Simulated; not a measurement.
# Relaxation around an H interstitial in ZnSe

An H interstitial in ZnSe, a crystal with space group F4̄3m: neutral, in a supercell of 55 atoms whose total spin moment was set to 1 μB. The atoms were relaxed with r²SCAN.

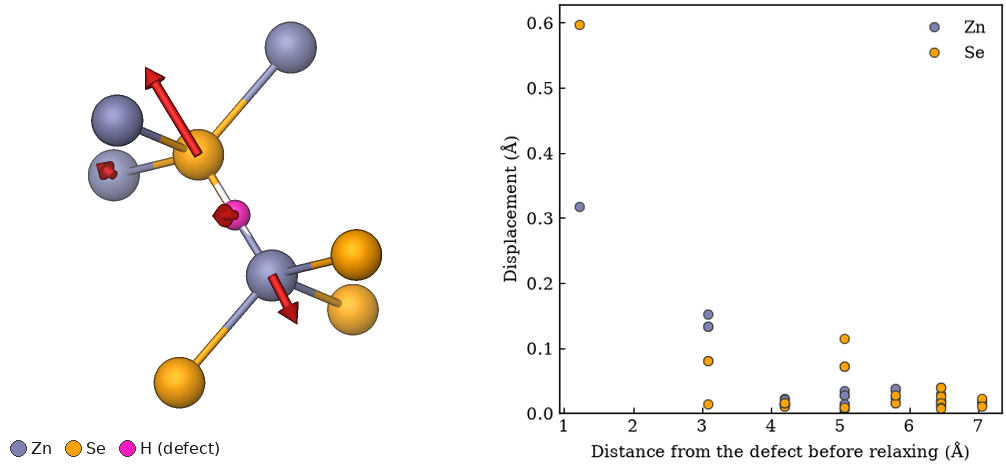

Left: the surroundings of the defect before relaxing, with arrows 3 times as long as the displacements. Right: how far each other atom moves.

The nearest neighbours of the H atom are one Zn and one Se. Their distance from it grows from 1.23 to 1.69 Å on average. They don't all do so alike: afterwards they lie between 1.64 and 1.74 Å away. H itself leaves the site's centre by 0.21 Å. The largest displacement of another atom is 0.60 Å; beyond 6.0 Å, half the shortest distance between a defect and its periodic image, no atom moves by more than 0.05 Å.

Run time: 13 min on 4 threads of Arm Neoverse V2, shared host (relaxation of atoms, r2SCAN, spin-polarised, Zn27HSe27, 55 atoms, k-mesh 1×1×1, cutoff 500 eV).
